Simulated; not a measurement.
# ScH: a trial structure relaxed

Where does this trial cell of ScH go when cell and atoms are let free?

Method: DFT PBE+D3(BJ), scalar-relativistic, plane waves, PAW.

## (1) Starting point

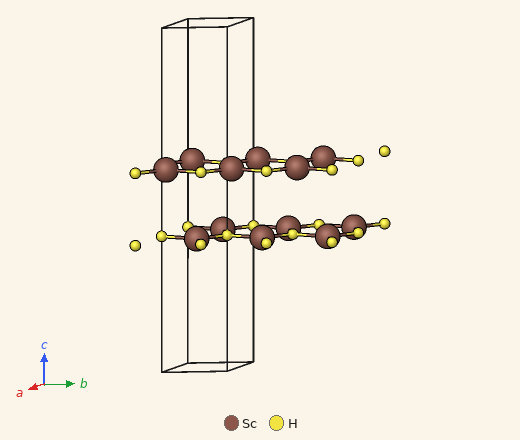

Start, viewed slightly off an axis; scandium brown, hydrogen yellow. 2×3×1 cells are drawn. Atoms on the faces are drawn again on the opposite ones.

Structure file:

```cif
data_structure
_symmetry_space_group_name_H-M 'P-3m1'
_symmetry_Int_Tables_number 164
_cell_length_a 3.4085
_cell_length_b 3.4085
_cell_length_c 18.0000
_cell_angle_alpha 90.000
_cell_angle_beta 90.000
_cell_angle_gamma 120.000
_cell_volume 181.10
loop_
_atom_site_label
_atom_site_type_symbol
_atom_site_symmetry_multiplicity
_atom_site_Wyckoff_symbol
_atom_site_fract_x
_atom_site_fract_y
_atom_site_fract_z
_atom_site_occupancy
Sc1 Sc 2 d 0.33333 0.66667 0.39500 1
H1 H 2 c 0.00000 0.00000 0.39500 1
```

The cell is invented: sheets of the SiNi type as a bilayer. Its size is a rough estimate.

It is a sheet, periodic along a and b, with vacuum along c; volumes and pressures of the box carry no meaning, and space groups named for it are those of the box.

## (2) Probe: one point on a coarse mesh

File input.yaml:

```yaml
crystal:
  lattice:
    - [3.40845964, 0.0, 0.0]
    - [-1.70423025, 2.95181244, 0.0]
    - [0.0, 0.0, 18.0]
  atoms:
    - { symbol: Sc, position: [0.33333333, 0.66666667, 0.395] }
    - { symbol: Sc, position: [0.66666667, 0.33333333, 0.605] }
    - { symbol: H, position: [0.0, 0.0, 0.395] }
    - { symbol: H, position: [0.0, 0.0, 0.605] }
  periodic: [true, true, false]
basis:
  ecutwfc: 420
kpoints:
  mp_grid: { grid: [6, 6, 1] }
hamiltonian:
  xc: pbe
  dispersion: d3bj
scf:
  occupations: { method: gaussian, width: 0.1 }
  lower_state_search: "off"
output:
  forces: true
  stress: true
  eigenvalues: true
```

Command:

```sh
$ dft run input.yaml --threads 1 --pin off --max-ram 2048MiB --backend cpu --events-out ev --progress --plain --runs-dir out
```

The program printed (excerpt; [...] marks lines left out):

```text
Warning: crystal.periodic: the lattice vector that does not repeat stood 0.000° off the slab's normal, 18.000 Å along it as the deck builds it. The run solves the slab on a vector along the normal, 31.360 Å long, with every atom where it was (on the deck's vector they left 14.22 Å outside [...]
Warning: the atoms were moved onto the symmetric positions of the space group found under crystal.symmetry.tolerance 1.0e-5 (fractional; no operation is sought that the atoms, as they stand in a round, miss by more than twice it, and no atom is moved by as much as it), and the run uses [...]
Warning: RAYON_NUM_THREADS=1 ignored (pool sized by the plan → 1); use --threads N
[...]
Pseudopotentials: kind: paw
Pseudopotential: Sc, paw, valence charge 11, recommended cutoff 420 eV (normal), Sc.paw
Pseudopotential: H, paw, valence charge 1, recommended cutoff 420 eV (normal), H.paw
Functional definition: PBE
[...]
Crystal: 4 atoms, lattice volume = 315.517 Å³
[...]
SCF iter  10: F=-4302.721139 eV  HF=-4302.721139 eV  |F-HF|=3.08e-8  |Δ(HF+E_count)|=   2.08e-7  Δρ=2.09e-6  dr2=3.62e-8  ethr=4.17e-10  ⟨swp⟩=3.7  Hψ=388  notcnv=0
[...]
SCF converged after 10 iterations
Free energy (F): -4302.721139 eV
[...]
E sigma→0 (E₀):  -4302.688717 eV
Entropy (-TS):   -0.064845 eV (-16.211 meV/atom)
Fermi energy:    -3.487461 eV
[...]
--- Forces (eV/Å), atoms counted from 1 ---
  atom   1  Sc     0.00000000    -0.00000000     1.03659707
  atom   2  Sc    -0.00000000     0.00000000    -1.03659707
  atom   3  H     -0.00000000     0.00000000    -0.33630981
  atom   4  H      0.00000000    -0.00000000     0.33630981
[...]
--- 2D stress c σ (N/m, compression-positive) ---
       -1.382900       0.000000       0.000000
        0.000000      -1.382900       0.000000
        0.000000       0.000000       0.000000
  P = ½ c Tr σ = -1.3829 N/m
--- Band table (eV; the first three rows and the last of 7) ---
  k-point 0: bands = ["-53.5475", "-53.5469", "-32.3636", "-32.3523", "-31.9541", "-31.9541", "-31.9535", "-31.9535", "-9.9892", "-9.6725", "-4.2021", "-3.5142", "-3.4986", "-2.3564", "-2.3564", "-2.3307"]
[...]
```

It took 2.7 s on 1 thread of Arm Neoverse V2, shared host; peak memory 0.44 GiB.

The probe gives largest force 1.04 eV/Å, gap on this mesh none (metal). A guess like this is first relaxed loosely on the coarse mesh.

[end of part 1 of 4]
